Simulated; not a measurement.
# Elastic response of BPO4 (I-4) (96 atoms), part 3 of 3

How stiff is BPO4 (I-4) (96 atoms), and how do its levels respond to strain?

Kohn-Sham DFT, LDA, PAW (set soft_2), plane waves.

The cell: 16 B, 16 P and 64 O. Only the Γ point is sampled.

So far. Step 10 (Stretched by 1 % along x): The relaxation converged after 3 steps, 0.0727 eV below its start, with a largest force component of 0.0082 eV/Å. Step 10 (Stretched by 1 % along x): Stretched by 1 % along x: the energy stands 0.0357 eV above that of the reference, at a pressure of -0.516 GPa.

The database entry behind the starting cell is an old determination (1934), so it need not match the best structure at ambient conditions.

### Step 11. Compressed by 1 % along x

The relaxed cell is strained along x alone, which gives the stiffness along x and its coupling to y and z.

Input file input.yaml:

```yaml
crystal:
  lattice:
    - [8.55002, -3.0e-05, 3.0e-05]
    - [-3.0e-05, 8.63639, -8.0e-05]
    - [5.0e-05, -0.00012, 13.24075]
  atoms:
    [... the 96 atom lines of step 4 ...]
kpoints:
  mp_grid: { grid: [1, 1, 1] }
hamiltonian:
  xc: lda
scf:
  occupations: { method: fixed }
output:
  forces: true
  eigenvalues: true
  stress: true
relax:
  f_tol: 0.05
  max_steps: 70
```

Launch:

```
$ dft run input.yaml --threads 4 --pin off --max-ram 8192MiB --backend cpu --events-out ev --progress --plain --runs-dir out
```

Numbers of over 12 decimals in the logs are rounded to 6 here.

What it wrote:

```text
[...]
Crystal: 96 atoms, lattice volume = 977.714 Å³
Basis set: ecut = 420 eV, 19137 PW (Γ)
Bands: 352, of which v1, the nominal top of the filled ones, is band 256 counted from 1 (255 counted from 0)
Symmetry: 1 space group operations
[...]
k-points: 1
[...]
SCF iter   1: F=—  HF=-49617.266104 eV  |F-HF|=—  |Δ(HF+E_count)|=         —  Δρ=1.32e-2  dr2=1.36e0  ethr=1.77e-3  ⟨swp⟩=6.0  Hψ=1413  notcnv=0  defer=92
[...]
SCF iter   6: F=-49616.854807 eV  HF=-49616.854812 eV  |F-HF|=4.43e-6  |Δ(HF+E_count)|=   4.89e-6  Δρ=3.59e-5  dr2=9.03e-6  ethr=1.11e-8  ⟨swp⟩=22.0  Hψ=2603  notcnv=0
SCF 1 converged in 6 iterations: F = -49616.854807 eV  dr2 = 9.03e-6
[...]
relax step   1: F+E_penalty+E_count = -49616.85480712 eV  Δ(F+E_penalty+E_count) = +0.000e0 eV  max|allowed force component| = 3.183e-1 eV/Å  Δτ_max = 0.0000 Å  (6 SCF iters, dr2 threshold 6.25e-5 eV, accepted)
[...]
relax step   2: F+E_penalty+E_count = -49616.89169921 eV  Δ(F+E_penalty+E_count) = -3.689e-2 eV  max|allowed force component| = 1.943e-1 eV/Å  Δτ_max = 0.0034 Å  (4 SCF iters, dr2 threshold 6.33e-6 eV, accepted)
[...]
relax step   3: F+E_penalty+E_count = -49616.92959639 eV  Δ(F+E_penalty+E_count) = -3.790e-2 eV  max|allowed force component| = 8.111e-3 eV/Å  Δτ_max = 0.0091 Å  (7 SCF iters, accepted)
SCF converged after 7 iterations
Free energy (F): -49616.929596 eV
[...]
Internal energy: -49616.929596 eV  (E = F + TS)
E sigma→0 (E₀):  -49616.929596 eV
Fermi energy:    2.910325 eV
[...]
--- Forces (eV/Å), atoms counted from 1 ---
  atom   1  B      0.00108717     0.00140987     0.00682332
  atom   2  B      0.00032199     0.00044702     0.00581202
  atom   3  P      0.00100437    -0.00050148     0.00357139
  atom   4  P      0.00016150     0.00032125     0.00293172
  atom   5  O      0.00098085    -0.00663369    -0.00246019
  atom   6  O     -0.00052928     0.00619381    -0.00214684
  atom   7  O     -0.00178353    -0.00181452    -0.00250767
  atom   8  O      0.00232177     0.00160948    -0.00216805
  atom   9  O      0.00021682    -0.00598249    -0.00221691
  atom  10  O     -0.00081301     0.00705008    -0.00271222
  atom  11  O     -0.00015657    -0.00029565    -0.00401809
  atom  12  O      0.00035347     0.00056318    -0.00358120
  atom  13  B     -0.00124166    -0.00100499     0.00640571
  atom  14  B      0.00048997    -0.00063726     0.00757003
[...]
atom  95  O     -0.00038089    -0.00028738    -0.00380479
  atom  96  O      0.00024922     0.00028876    -0.00372862
  max |Σ_I F_I| component: 8.99e-5 eV/Å
--- Stress (GPa, compression-positive) ---
        1.462080      -0.015206      -0.000347
       -0.015208      -0.409185       0.001238
       -0.000347       0.001238       0.465438
  P = ⅓ Tr σ = 0.5061 GPa (5.061 kbar)
--- Band table (eV) ---
[...]
--- Relaxed structure (3 steps of the walk, 3 accepted, 0 SCFs on fresh bases) ---
  F+E_penalty+E_count = -49616.92959639 eV   max|allowed force component| = 8.111e-3 eV/Å
  atoms:
    - { symbol: B, position: [0.000195278, 0.250162, 0.124699] }
    - { symbol: B, position: [0.250193, 0.000167134, 0.374703] }
    - { symbol: P, position: [0.000187843, 0.000167684, 1.000266] }
    - { symbol: P, position: [0.250197, 0.250162, 0.250269] }
[...]
- { symbol: O, position: [0.620227, 0.821757, 0.686405] }
```

The job ended after 18 s (4 threads of Intel Xeon Platinum 8488C (Sapphire Rapids), shared host; peak memory 1.2 GiB).

The relaxation converged after 3 steps, 0.0748 eV below its start, with a largest force component of 0.0081 eV/Å.

Compressed by 1 % along x: the energy stands 0.0491 eV above that of the reference, at a pressure of 0.506 GPa.

### Step 12. Sheared by 2 % in xy

A shear of the relaxed cell gives the modulus that volume changes can't reach.

input.yaml, the sections that differ from step 11:

```yaml
crystal:
  lattice:
    - [8.63638, 0.08633, 3.0e-05]
    - [0.08633, 8.63639, -8.0e-05]
    - [5.0e-05, -0.00012, 13.24075]
  atoms:
    [... the 96 atom lines of step 4 ...]
# kpoints, hamiltonian, scf, output, relax: as in step 11
```

What it wrote:

```text
[...]
Crystal: 96 atoms, lattice volume = 987.491 Å³
Basis set: ecut = 420 eV, 19341 PW (Γ)
Bands: 352, of which v1, the nominal top of the filled ones, is band 256 counted from 1 (255 counted from 0)
Symmetry: 1 space group operations
[...]
k-points: 1
[...]
SCF iter   1: F=—  HF=-49617.189255 eV  |F-HF|=—  |Δ(HF+E_count)|=         —  Δρ=1.31e-2  dr2=1.37e0  ethr=1.77e-3  ⟨swp⟩=6.0  Hψ=1413  notcnv=0  defer=92
[...]
SCF iter   6: F=-49616.775145 eV  HF=-49616.775146 eV  |F-HF|=1.18e-6  |Δ(HF+E_count)|=   3.27e-6  Δρ=2.15e-5  dr2=3.41e-6  ethr=5.17e-9  ⟨swp⟩=20.0  Hψ=2761  notcnv=0
SCF 1 converged in 6 iterations: F = -49616.775145 eV  dr2 = 3.41e-6
[...]
relax step   1: F+E_penalty+E_count = -49616.77514524 eV  Δ(F+E_penalty+E_count) = +0.000e0 eV  max|allowed force component| = 6.138e-1 eV/Å  Δτ_max = 0.0000 Å  (6 SCF iters, dr2 threshold 6.25e-5 eV, accepted)
[...]
relax step   2: F+E_penalty+E_count = -49616.85624387 eV  Δ(F+E_penalty+E_count) = -8.110e-2 eV  max|allowed force component| = 3.850e-1 eV/Å  Δτ_max = 0.0037 Å  (4 SCF iters, dr2 threshold 2.35e-5 eV, accepted)
[...]
relax step   3: F+E_penalty+E_count = -49616.91026124 eV  Δ(F+E_penalty+E_count) = -5.402e-2 eV  max|allowed force component| = 1.913e-2 eV/Å  Δτ_max = 0.0048 Å  (5 SCF iters, dr2 threshold 9.27e-6 eV, accepted)
[...]
relax step   4: F+E_penalty+E_count = -49616.91026127 eV  Δ(F+E_penalty+E_count) = -3.234e-8 eV  max|allowed force component| = 1.911e-2 eV/Å  Δτ_max = 0.0000 Å  (2 SCF iters, accepted)
SCF converged after 2 iterations
Free energy (F): -49616.910261 eV
[...]
Internal energy: -49616.910261 eV  (E = F + TS)
E sigma→0 (E₀):  -49616.910261 eV
Fermi energy:    2.787790 eV
[...]
--- Forces (eV/Å), atoms counted from 1 ---
  atom   1  B     -0.00002904    -0.00023777     0.01909695
  atom   2  B     -0.00046912     0.00006870     0.01875921
  atom   3  P     -0.00007395     0.00047870     0.00654338
  atom   4  P     -0.00002389    -0.00036441     0.00663129
  atom   5  O     -0.00024380    -0.00250110    -0.00703151
  atom   6  O     -0.00000899     0.00219380    -0.00706318
  atom   7  O     -0.00062611     0.00049283    -0.00557877
  atom   8  O      0.00050768    -0.00023016    -0.00572486
  atom   9  O     -0.00010010    -0.00249264    -0.00711747
  atom  10  O      0.00027342     0.00249382    -0.00716133
  atom  11  O     -0.00053373     0.00028382    -0.00560941
  atom  12  O      0.00031976    -0.00040280    -0.00570484
  atom  13  B      0.00002796     0.00011230     0.01887111
  atom  14  B      0.00004106     0.00000107     0.01876141
[...]
atom  95  O     -0.00058877     0.00029616    -0.00556026
  atom  96  O      0.00035559    -0.00043737    -0.00564522
  max |Σ_I F_I| component: 7.97e-4 eV/Å
--- Stress (GPa, compression-positive) ---
       -0.026664      -1.165963      -0.000451
       -1.165964      -0.022480       0.001290
       -0.000451       0.001290       0.020410
  P = ⅓ Tr σ = -0.0096 GPa (-0.096 kbar)
--- Band table (eV) ---
[...]
--- Relaxed structure (4 steps of the walk, 4 accepted, 0 SCFs on fresh bases) ---
  F+E_penalty+E_count = -49616.91026127 eV   max|allowed force component| = 1.911e-2 eV/Å
  atoms:
    - { symbol: B, position: [0.000200313, 0.250170, 0.125116] }
    - { symbol: B, position: [0.250195, 0.0001653, 0.375118] }
    - { symbol: P, position: [0.00019686, 0.000166124, 1.000176] }
    - { symbol: P, position: [0.250199, 0.250167, 0.250176] }
[...]
- { symbol: O, position: [0.619408, 0.820623, 0.686316] }
```

Wall time 21 s (4 threads); peak memory 1.2 GiB; 75 s of CPU time.

The relaxation converged after 4 steps, 0.135 eV below its start, with a largest force component of 0.019 eV/Å.

Sheared by 2 % in xy: the energy stands 0.0685 eV above that of the reference, at a pressure of -0.00958 GPa.

### Step 13. Pressure against volume

Atoms are relaxed at each volume, in the scaled cell.

```csv
volume change (%),volume (Å³/atom),energy change (meV/atom),pressure (GPa),largest move on relaxing (Å),bonds,gap (eV)
-10,9.259,23.68,8.02,0.10,128,7.82
-6,9.670,7.94,4.09,0.06,128,7.65
-3,9.979,2.17,1.90,0.03,128,7.55
+0,10.287,0.00,-0.02,-,128,7.44
+3,10.596,1.65,-1.80,0.03,128,7.31
+6,10.905,6.75,-3.40,0.06,128,7.18
```

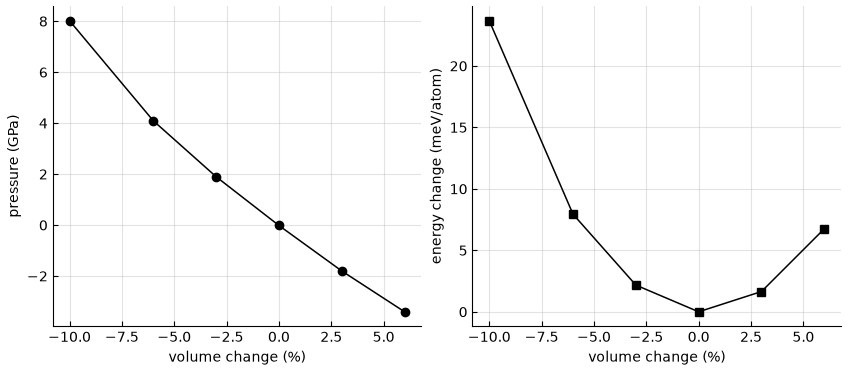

Pressure and energy against volume.

### Step 14. Uniaxial strain and shear

Stress (GPa, compression positive) less that of the relaxed cell, atoms relaxed:

```csv
strain,xx,yy,zz,xy,energy change (meV/atom)
stretched by 1 % along x,-1.473,0.407,-0.432,0.012,0.37
compressed by 1 % along x,1.484,-0.388,0.472,-0.018,0.51
sheared by 2 % in xy,-0.005,-0.001,0.027,-1.169,0.71
```

### Step 15. What came out

The bulk modulus, from the slope of pressure against ln V over the three points nearest the relaxed volume, is 61.6 GPa; a quadratic over all points gives a pressure derivative of about 4.2. The gap goes from 7.82 eV at the smallest volume to 7.18 eV at the largest, -3.9 eV per unit of ln V by a straight line, on the run's k-points. In the Cartesian axes of the cell, finite differences give C11 = 148, C12 = -39.7, C13 = 45.2 and C66 = 58.4 GPa (the shear of 2 % is the engineering strain, εxy = 0.01).

**Limits.** Strains are finite and relaxations stop at the force tolerance of the input, which can leave moduli too stiff; they are those of a static cell at zero temperature. Volumes are changed with the cell's shape held, so in an anisotropic solid the modulus lies over the one under free hydrostatic load. The program notes that the SCF threshold of the relaxations is loose for the stress.

The DFT runs together took 3.6 min of wall time.

[Logs are printed without paths, hosts, clocks, repeated set-up lines and the standing remarks that a program may print on its own settings, such as how far it seeks lower states.]

[Hosts, paths, dates, database ids (printed as entryN), source tags and the programs' standing remarks are cut or masked in the printed files.]
